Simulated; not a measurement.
# Phonon-limited resistivity of CeFe2 (Fd-3m), part 2 of 5

Aim: how strongly do electrons couple to phonons in CeFe2 (Fd-3m), and what resistivity does that give?

DFT PBEsol, scalar-relativistic, plane waves, PAW, the trivalent lanthanide norm-conserving with 4f in the core; PAW set nc+soft_1.

So far. Step 2 (Relaxing cell and atoms): The largest force is now zero by symmetry and the largest stress component 0.0090 GPa, small enough for phonons. The relaxed cell has a = 7.384 Å (conventional setting).

### 3. Lattice stability: q 2×2×2, k 4×4×4

Before any scattering is computed, the phonons show whether the structure is a minimum.

input.yaml

```yaml
crystal:
  lattice:
    - [0.0, 3.691983993, 3.691983993]
    - [3.691983993, 0.0, 3.691983993]
    - [3.691983993, 3.691983993, 0.0]
  atoms:
    - { symbol: Ce, position: [0.0, 0.0, 0.0], spin: -0.27 }
    - { symbol: Ce, position: [0.25, 0.25, 0.25], spin: -0.27 }
    - { symbol: Fe, position: [0.625, 0.625, 0.625], spin: 2.39 }
    - { symbol: Fe, position: [0.125, 0.625, 0.625], spin: 2.39 }
    - { symbol: Fe, position: [0.625, 0.625, 0.125], spin: 2.39 }
    - { symbol: Fe, position: [0.625, 0.125, 0.625], spin: 2.39 }
kpoints:
  mp_grid: { grid: [4, 4, 4] }
hamiltonian:
  xc: pbesol
  pseudopotentials:
    kind: paw
    paw:
      Ce: "pseudopotentials/pbe/nc/lanthanide_3plus/Ce.nc.paw"
      folder: soft_1
    xc_functional: pbe
scf:
  occupations: { method: gaussian, width: 0.15 }
output:
  eigenvalues: true
  populations: true
magnetization:
  spin_polarized: true
phonons:
  method: dfpt
  qmesh: [2, 2, 2]
  temperatures: { t_max: 1000, t_step: 50 }
  qpath:
    path:
      - [[0.0, 0.0, 0.0], [0.5, 0.0, 0.5], [0.625, 0.25, 0.625]]
      - [[0.375, 0.375, 0.75], [0.0, 0.0, 0.0], [0.5, 0.5, 0.5], [0.5, 0.25, 0.75], [0.5, 0.0, 0.5]]
    npoints: 10
```

On the command line:

```sh
$ dft run input.yaml --threads 8 --pin off --max-ram 20480MiB --backend cpu --events-out ev --progress --plain --runs-dir out
```

Numbers of over 12 decimals in the logs are rounded to 6 here.

The log of the run:

```text
Warning: phonons: the dynamical matrix that this run interpolates holds no multipole term above the dipole-dipole one, and a site of this crystal is no centre of inversion, so its interpolated transverse optical and acoustic branches and sound speeds can stay off near Gamma, and the density of states and the thermodynamics with them. What a run solves at a wave vector of phonons.qpoints, Gamma apart, where the deck admits one, is free of this, and under fd what a larger phonons.supercell samples
[...]
Crystal: 6 atoms, lattice volume = 100.649 Å³
Basis set: ecut = 653.07327 eV, 3839 PW (Γ), exchange–correlation on 96×96×96 points (8 copies of the dense FFT grid, shifted against one another)
Bands: 58, of which v1, the nominal top of the filled ones, is band 43 counted from 1 (42 counted from 0)
Symmetry: 48 space group operations
[...]
k-points: 8 of 64
[...]
Starting moments: Σ|m| = 10.1 μB on 6 of 6 sites
[...]
SCF 1 converged in 14 iterations: F = -19735.627959 eV  dr2 = 2.48e-8
[...]
a single point of the input's cell can leave the moments in the input for a lower state (scf.lower_state_search): this run first made a single point of its cell. This run's own SCFs start from the density of the state that the single point found, with the moments in the input. The single point stayed on the moments in the input.
[...]
Stability of the state it starts from, as read at its close in the collinear treatment: not read negative (Ritz values of 1 − χ₀K, real part plus size of imaginary part, from 0.65 to 0.79, by its mixing steps under the symmetry group of the SCF that read it); its run was given moments
[...]
SCF iter   6: F=-19735.627959 eV  HF=-19735.627959 eV  |F-HF|=7.28e-12  |Δ(HF+E_count)|=  1.82e-11  Δρ=3.45e-8 (↑2.26e-8 ↓3.45e-8)  dr2=1.64e-12  dr2_m=1.65e-13  M=7.307 μB ∫|m|=9.659 μB  ethr=1.00e-12  ⟨swp⟩=3.9  Hψ=3435  notcnv=0
SCF 2 converged in 6 iterations: F = -19735.627959 eV  dr2 = 1.64e-12
[...]
SCF iter   1: F=—  HF=-19735.627829 eV  |F-HF|=—  |Δ(HF+E_count)|=         —  Δρ=9.47e-7 (↑6.11e-7 ↓9.47e-7)  dr2=2.64e-9  dr2_m=3.67e-11  M=7.307 μB ∫|m|=9.659 μB  β_m=0.30  ethr=6.66e-8  ⟨swp⟩=4.1  Hψ=5556  notcnv=0
eigensolver tolerance schedule: the retry pair's looser diagonalisation over-reported the residual by 21747.02 of it (diagonalisation noise at 0.88 of the residual, at the tolerance the schedule requests for it); recorded, not acted on — ethr = c·dr2/N_el stays at c = 1.0e-1
[...]
SCF iter   2: F=—  HF=-19735.627959 eV  |F-HF|=—  |Δ(HF+E_count)|=   1.30e-4  Δρ=1.01e-6 (↑1.01e-6 ↓9.42e-7)  dr2=3.81e-9  dr2_m=3.54e-12  M=7.307 μB ∫|m|=9.659 μB  β_m=0.30  ethr=3.06e-12  ⟨swp⟩=3.4  Hψ=2299  notcnv=0
[...]
SCF iter   8: F=-19735.627959 eV  HF=-19735.627959 eV  |F-HF|=3.64e-12  |Δ(HF+E_count)|=  3.64e-12  Δρ=3.82e-8 (↑2.05e-8 ↓3.82e-8)  dr2=4.00e-12  dr2_m=8.53e-14  M=7.307 μB ∫|m|=9.659 μB  ethr=1.00e-12  ⟨swp⟩=1.6  Hψ=1159  notcnv=0
SCF 3 converged in 8 iterations: F = -19735.627959 eV  dr2 = 4.00e-12
[...]
phonons: the bands overlap, so this run is a metal and interpolates without the dipole-dipole term. If the crystal is really an insulator or semiconductor, its LO-TO splitting is missing
NSCF: frozen V_eff on 8 k-points
[...]
DFPT response loops at q = (0, 0, 0) (fractional): preconditioner auto → Kerker (q_TF=auto, 2.658 Å⁻¹) (partly filled bands, converged f_vac=0.000); β = 1.00, the filter's whole step (`scf.mixing.beta` (0.30) is not read by the response loops under this deck's `scf.mixing.preconditioner`; to damp them name `kerker` or `kerker_dos`, under which they read `scf.mixing.beta`, and type it under 1.00, their step now; both keys bind the ground state too); Broyden in place of MSR1
[...]
SCF converged after 6 iterations
Magnetization: 7.3067 μB (46.6534 up, 39.3466 down)
Absolute magnetization: 9.6592 μB (∫|ρ↑−ρ↓|, with the PAW one-centre terms)
[...]
Per-site moments (μB) at R_I (Å): [(-0.264741, 1.262758), (-0.264741, 1.262758), (2.109584, 1.076884), (2.109584, 1.076884), (2.109584, 1.076884), (2.109584, 1.076884)]
Free energy (F): -19735.627959 eV
[...]
Internal energy: -19735.565166 eV  (E = F + TS)
E sigma→0 (E₀):  -19735.596562 eV
Entropy (-TS):   -0.062793 eV (-10.465 meV/atom)
Fermi energy:    16.368723 eV
[...]
--- Band table (eV; the first three rows and the last of 16) ---
  k-point 0 ↑: bands = [... 39 lower, 15.0323, 15.0323, 15.0323, 15.0662, 15.0662, 16.2521, 16.2521, 16.2521, ... 11 higher]
  k-point 1 ↑: bands = [... 39 lower, 15.0124, 15.0635, 15.0635, 15.3573, 15.3777, 15.3777, 16.2520, 16.4503, ... 11 higher]
  k-point 2 ↑: bands = [... 39 lower, 14.5107, 14.9927, 15.0486, 15.0486, 15.2813, 15.2813, 16.2520, 16.9085, ... 11 higher]
  k-point 7 ↓: bands = [... 39 lower, 15.9977, 16.5310, 16.5310, 16.9738, 16.9738, 17.5011, 17.5011, 18.0838, ... 11 higher]
--- Phonons (Γ-DFPT): 2 representative perturbations + reference (Σ response iterations 6) ---
  ASR residual: 1.585e-5 → 0.000e0 eV/Å²; symmetrization residual: 4.296e-6 eV/Å²
  ASR residual per site (eV/Å²): 1.58e-5 1.58e-5 1.13e-5 1.13e-5 1.13e-5 1.13e-5
  Γ frequencies (cm⁻¹): 0.00 0.00 0.00 114.69 114.69 114.69 150.14 150.14 150.14 181.94 182.27 182.27 182.27 188.52 188.52 188.52 195.54 195.54
--- Phonons (arbitrary-q DFPT): 3 irreducible q on the 2×2×2 mesh ---
  q = [0.0000, 0.0000, 0.0000] (star 1, of the zone-centre solve; hermiticity 1.03e-6, symmetrization 6.68e-12): -0.00 -0.00 0.00 114.69 114.69 114.69 150.14 150.14 150.14 181.94 182.27 182.27 182.27 188.52 188.52 188.52 195.54 195.54
  q = [0.0000, 0.0000, -0.5000] (star 4, 4 solved perturbations in 108 linear systems a pass and spin channel, the states on 36 of 64 k-point pairs; hermiticity 1.54e-6, symmetrization 2.93e-11): 71.03 71.03 90.83 90.83 95.35 128.50 128.50 133.78 138.76 165.51 176.52 180.60 180.60 183.80 190.32 190.32 199.51 199.51
[...]
sum rule: each row above includes the acoustic sum rule's correction from the zone centre's row sums; it moved no ω² by more than (0.28 cm⁻¹)²
  mesh force constants: q→R imaginary residual 1.52e-17; ASR residual 1.585e-5 → 0.000e0 eV/Å²; symmetrization residual 6.217e-15 eV/Å²
  interpolated dispersion: 62 rows × 18 modes
  density of states and harmonic sums: on the 16×16×16 q-mesh, interpolated from the force constants of a 2×2×2 supercell (no non-analytic term)
  largest difference from the sums on the solved wave vectors: F 1.05e-1 eV, S 1.37e-4 and C_V 3.23e-5 eV/K
  zero-point energy: 0.161968 eV/cell   skipped modes (ω ≤ 0): 3   left out of the sums: 4.07e-5 of the cell's modes: C_V's classical limit lies that fraction below 3 k_B per atom; for a crystal, a wire or a layer, F and S can be off by more, and a phonons.interpolated_qmesh denser along its periods is the remedy for the sampling
--- Löwdin populations: 6 sites ---
  site symbol       q [e]    m [muB]
     0     Ce     11.4412    -0.6315
     1     Ce     11.4412    -0.6315
     2     Fe     15.6085     2.1797
     3     Fe     15.6085     2.1797
     4     Fe     15.6085     2.1797
     5     Fe     15.6085     2.1797
  spilling = 0.007947 (of n_electrons = 86.000000)
```

Elapsed: 4.1 min, on 8 threads of Arm Neoverse N1, shared host; peak memory 2.6 GiB; 31 min of CPU time.

Reading the cycles: dr2 is the Hartree energy of the density residual (eV), the measure of convergence; HF is the Harris–Foulkes estimate of the energy, which meets the free energy F at convergence.

This step gave:

```yaml
magnetization: 7.307 μB
absolute_magnetization: 9.659 μB
site_moments: -0.2647, -0.2647, 2.110, 2.110, 2.110, 2.110 μB
zero_point_energy: 0.1620 eV/cell
share_of_imaginary_modes_in_the_plain_interpolation_between_solved_wavevectors: 0
highest_frequency_solved_or_plainly_interpolated: 203.7 cm⁻¹
debye_temperature_second_moment: 283 K
```

Solved on the 2×2×2 mesh alone; all other wavevectors are interpolated. The phonon branches at the labelled points (cm⁻¹):

```
    point  branch 1  branch 2  branch 3  branch 4  branch 15  branch 16  branch 17  branch 18
        Γ         0         0         0       115        188        188        196        196
        X        81        81       108       108        190        190        202        202
        U        75        78       100       102        188        191        194        203
jump to K        75        78       100       102        188        191        194        203
        Γ         0         0         0       115        188        188        196        196
        L        71        71        91        91        190        190        200        200
        W        77        77       102       102        190        190        197        197
        X        81        81       108       108        190        190        202        202
```

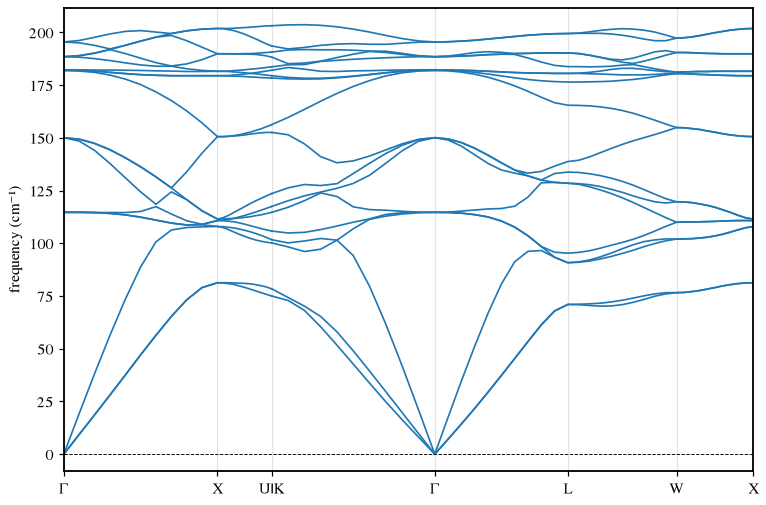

Phonon branches along the path.

Among the solved wavevectors the lowest mode, translations apart, is 71 cm⁻¹, so these are real on this k mesh.

### 4. Resistivity: q 2×2×2, k 4×4×4, scattering 8×8×8

A first run on coarse meshes.

input.yaml, as its differences from that of step 3:

```diff
@@ -38 +38,5 @@
     npoints: 10
+  electrical_resistivity:
+    mesh: [8, 8, 8]
+    temperatures: [20.0, 50.0, 80.0, 100.0, 150.0, 200.0, 273.0, 300.0, 400.0, 500.0, 600.0, 800.0]
+  electron_occupations: "off"
```

The log of the run:

```text
[...]
Crystal: 6 atoms, lattice volume = 100.649 Å³
Basis set: ecut = 653.07327 eV, 3839 PW (Γ), exchange–correlation on 96×96×96 points (8 copies of the dense FFT grid, shifted against one another)
Bands: 58, of which v1, the nominal top of the filled ones, is band 43 counted from 1 (42 counted from 0)
Symmetry: 48 space group operations
[...]
k-points: 8 of 64
[...]
Starting moments: Σ|m| = 10.1 μB on 6 of 6 sites
[...]
SCF 1 converged in 14 iterations: F = -19735.627959 eV  dr2 = 2.48e-8
[...]
SCF iter   6: F=-19735.627959 eV  HF=-19735.627959 eV  |F-HF|=7.28e-12  |Δ(HF+E_count)|=  1.82e-11  Δρ=3.45e-8 (↑2.26e-8 ↓3.45e-8)  dr2=1.64e-12  dr2_m=1.65e-13  M=7.307 μB ∫|m|=9.659 μB  ethr=1.00e-12  ⟨swp⟩=3.9  Hψ=3435  notcnv=0
SCF 2 converged in 6 iterations: F = -19735.627959 eV  dr2 = 1.64e-12
[...]
SCF iter   8: F=-19735.627959 eV  HF=-19735.627959 eV  |F-HF|=3.64e-12  |Δ(HF+E_count)|=  3.64e-12  Δρ=3.82e-8 (↑2.05e-8 ↓3.82e-8)  dr2=4.00e-12  dr2_m=8.53e-14  M=7.307 μB ∫|m|=9.659 μB  ethr=1.00e-12  ⟨swp⟩=1.6  Hψ=1159  notcnv=0
SCF 3 converged in 8 iterations: F = -19735.627959 eV  dr2 = 4.00e-12
[...]
SCF iter   6: F=-19735.627959 eV  HF=-19735.627959 eV  |F-HF|=0.00e0  |Δ(HF+E_count)|=  1.82e-11  Δρ=3.43e-8 (↑2.21e-8 ↓3.43e-8)  dr2=1.59e-12  dr2_m=1.66e-13  M=7.307 μB ∫|m|=9.659 μB  ethr=1.00e-12  ⟨swp⟩=1.8  Hψ=2110  notcnv=0
SCF 4 converged in 6 iterations: F = -19735.627959 eV  dr2 = 1.59e-12
[...]
SCF converged after 6 iterations
Magnetization: 7.3067 μB (46.6534 up, 39.3466 down)
Absolute magnetization: 9.6592 μB (∫|ρ↑−ρ↓|, with the PAW one-centre terms)
[...]
Per-site moments (μB) at R_I (Å): [(-0.264741, 1.262758), (-0.264741, 1.262758), (2.109584, 1.076884), (2.109584, 1.076884), (2.109584, 1.076884), (2.109584, 1.076884)]
Free energy (F): -19735.627959 eV
[...]
Internal energy: -19735.565166 eV  (E = F + TS)
E sigma→0 (E₀):  -19735.596562 eV
Entropy (-TS):   -0.062793 eV (-10.465 meV/atom)
Fermi energy:    16.368723 eV
[...]
--- Band table (eV; the first three rows and the last of 16) ---
  k-point 0 ↑: bands = [... 39 lower, 15.0323, 15.0323, 15.0323, 15.0662, 15.0662, 16.2521, 16.2521, 16.2521, ... 11 higher]
  k-point 1 ↑: bands = [... 39 lower, 15.0124, 15.0635, 15.0635, 15.3573, 15.3777, 15.3777, 16.2520, 16.4503, ... 11 higher]
  k-point 2 ↑: bands = [... 39 lower, 14.5107, 14.9927, 15.0486, 15.0486, 15.2813, 15.2813, 16.2520, 16.9085, ... 11 higher]
  k-point 7 ↓: bands = [... 39 lower, 15.9977, 16.5310, 16.5310, 16.9738, 16.9738, 17.5011, 17.5011, 18.0838, ... 11 higher]
[...]
ASR residual: 2.136e-5 → 0.000e0 eV/Å²; symmetrization residual: 7.555e-8 eV/Å²
  ASR residual per site (eV/Å²): 2.14e-5 2.14e-5 1.78e-5 1.78e-5 1.78e-5 1.78e-5
[...]
--- Phonons (arbitrary-q DFPT): 3 irreducible q on the 2×2×2 mesh ---
[...]
interpolated dispersion: 62 rows × 18 modes
[...]
--- Electrical resistivity: potentials and phonons of a 2×2×2 supercell ---
  scattering by harmonic phonons alone, with no dipole-dipole term; scattering by other electrons, impurities, surfaces and spin disorder is left out, and so is spin–orbit coupling
  the resistivity is that of a variational response, whose dependence on the energy is improved iteratively
  at the Fermi level of each mesh (of a tensor a third of its trace):
           mesh   spin    states/(eV spin)  plasma energy (eV)         λ      λ_tr    ħω_log (meV)
          8×8×8     up              1.5869              2.6128    0.2512    0.2667          14.348
          8×8×8   down              5.7025              2.6056    0.7131    0.7383          16.307
          4×4×4     up              1.4162              2.1153    0.2532    0.2652          13.816
          4×4×4   down              4.2264              2.3829    0.5191    0.5431          16.324
  resistivity on the deck's mesh, µΩ·cm:
     T (K)       trace/3  mesh converged            xx            yy            zz    lowest order   relaxation time
     20.00     9.6301e-2              no     9.6301e-2     9.6301e-2     9.6301e-2       1.6444e-1         1.0378e-1
     50.00      1.9033e0              no      1.9033e0      1.9033e0      1.9033e0        2.3583e0          1.8960e0
     80.00      5.5439e0              no      5.5439e0      5.5439e0      5.5439e0        6.0961e0          5.4776e0
    100.00      8.2478e0              no      8.2478e0      8.2478e0      8.2478e0        8.7657e0          8.1425e0
    150.00      1.4901e1              no      1.4901e1      1.4901e1      1.4901e1        1.5373e1          1.4711e1
    200.00      2.1267e1              no      2.1267e1      2.1267e1      2.1267e1        2.1824e1          2.1003e1
    273.00      3.0277e1              no      3.0277e1      3.0277e1      3.0277e1        3.1124e1          2.9915e1
    300.00      3.3557e1              no      3.3557e1      3.3557e1      3.3557e1        3.4547e1          3.3160e1
    400.00      4.5499e1              no      4.5499e1      4.5499e1      4.5499e1        4.7144e1          4.4976e1
    500.00      5.7097e1              no      5.7097e1      5.7097e1      5.7097e1        5.9550e1          5.6443e1
    600.00      6.8352e1              no      6.8352e1      6.8352e1      6.8352e1        7.1731e1          6.7553e1
    800.00      8.9991e1              no      8.9991e1      8.9991e1      8.9991e1        9.5524e1          8.8868e1
  mean free path at 20 K (of a tensor a third of its trace): 1878 nm by what each carries, 1158 by the Fermi surface alone
  Hall coefficient in a weak field at 20 K (a third of the trace): 3.536e-10 m³/C (as a tensor it moves by 5.2 % between the two finest meshes); by each state's relaxation time: 3.487e-10 m³/C; by a constant relaxation time: 2.151e-10 m³/C
[...]
the resistivity times a path that all electrons share, by the Fermi surface of the deck's mesh alone (a third of the trace): 1.115e-15 Ω·m²
  not converged in the mesh (λ; λ_tr; the resistivity at 20 K by 2.11 %; the resistivity at 50 K by 26.34 %; the resistivity at 80 K by 27.21 %; the resistivity at 100 K by 26.99 %; the resistivity at 150 K by 26.57 %; the resistivity at 200 K by 26.65 %; the resistivity at 273 K by 27.52 %; the resistivity at 300 K by 27.92 %; the resistivity at 400 K by 29.42 %; the resistivity at 500 K by 30.02 %; the resistivity  [...]
  vibrations of 8 cells: unjudged by the run; compare a larger repeat
  the changes of the potential over all sites missed a rigid shift's by 0.00 % (the site terms' by 0.04 %)
  between the force constants' wavevectors the phonons are obtained by Fourier interpolation alone: phonons.electron_occupations is off
--- Löwdin populations: 6 sites ---
  site symbol       q [e]    m [muB]
     0     Ce     11.4412    -0.6315
     1     Ce     11.4412    -0.6315
     2     Fe     15.6085     2.1797
     3     Fe     15.6085     2.1797
     4     Fe     15.6085     2.1797
     5     Fe     15.6085     2.1797
  spilling = 0.007947 (of n_electrons = 86.000000)
```

Wall time 7.5 min (8 threads); peak memory 2.6 GiB; 52 min of CPU time.

Numbers from this step:

* resistivity at 300 K: 33.56 μΩ cm
* resistivity times mean free path: 11.15, 11.15, 11.15 × 10⁻¹⁶ Ω m² (xx, yy, zz)
* coupling constant λ, spin up: 0.2512
* coupling constant λ, spin down: 0.7131
* log mean phonon energy ħω_log, spin up: 14.35 meV
* log mean phonon energy ħω_log, spin down: 16.31 meV
* density of states at the Fermi level, spin up: 1.587 states/eV a spin and cell
* density of states at the Fermi level, spin down: 5.703 states/eV a spin and cell
* transport coupling constant λ_tr, spin up: 0.2667, 0.2667, 0.2667 (xx, yy, zz)
* transport coupling constant λ_tr, spin down: 0.7383, 0.7383, 0.7383 (xx, yy, zz)
* Drude plasma energy, spin up: 2.613, 2.613, 2.613 eV (xx, yy, zz)
* Drude plasma energy, spin down: 2.606, 2.606, 2.606 eV (xx, yy, zz)

One curve a spin channel. Table of Eliashberg function α²F by phonon energy:

```
phonon energy (meV)   α²F up  α²F tr up  α²F down  α²F tr down
                  5   0.0104     0.0127    0.0168       0.0243
                 10  0.00661    0.00719   0.00801       0.0112
                 15    0.199      0.214     0.456        0.493
                 20   0.0463     0.0487     0.284        0.217
                 25    0.244      0.231     0.650        0.574
```

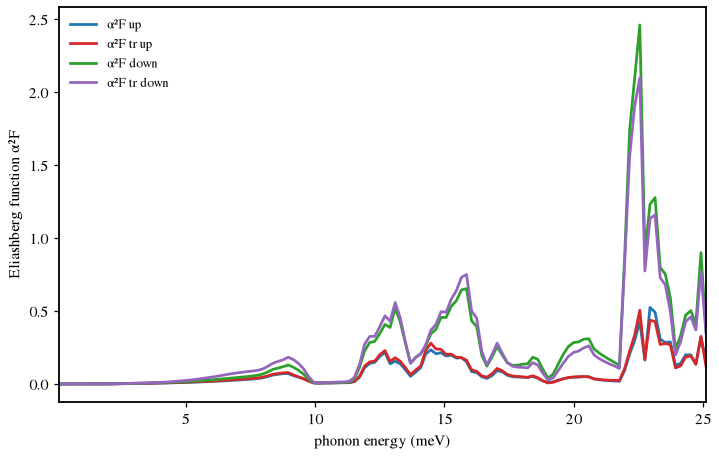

Eliashberg function α²F against phonon energy.

Resistivity, by row:

```
T (K)  ρ_xx (μΩ cm)    ρ_yy    ρ_zz  ρ by Ziman's lowest order, mean  ρ by relaxation times, mean  within 2 % of the coarser mesh
   20        0.0963  0.0963  0.0963                           0.1644                       0.1038                              no
   50         1.903   1.903   1.903                            2.358                        1.896                              no
   80         5.544   5.544   5.544                            6.096                        5.478                              no
  100         8.248   8.248   8.248                            8.766                        8.142                              no
  150          14.9    14.9    14.9                            15.37                        14.71                              no
  200         21.27   21.27   21.27                            21.82                           21                              no
  273         30.28   30.28   30.28                            31.12                        29.91                              no
  300         33.56   33.56   33.56                            34.55                        33.16                              no
  400          45.5    45.5    45.5                            47.14                        44.98                              no
  500          57.1    57.1    57.1                            59.55                        56.44                              no
  600         68.35   68.35   68.35                            71.73                        67.55                              no
  800         89.99   89.99   89.99                            95.52                        88.87                              no
```

By its own test the run is not converged in the mesh. λ = 0.613 and 33.6 μΩ cm at 300 K. The run's own test puts 28 % between its two finest meshes on the component of the resistivity at 300 K that moves most, so it is not converged. By the run's own test λ of one spin channel moves by 27 % between its two finest scattering meshes.

[end of part 2 of 5]

[Logs are printed without paths, hosts, clocks, repeated set-up lines and the standing remarks that a program may print on its own settings, such as how far it seeks lower states.]

[Hosts, paths, dates, database ids (printed as entryN), source tags and the programs' standing remarks are cut or masked in the printed files.]
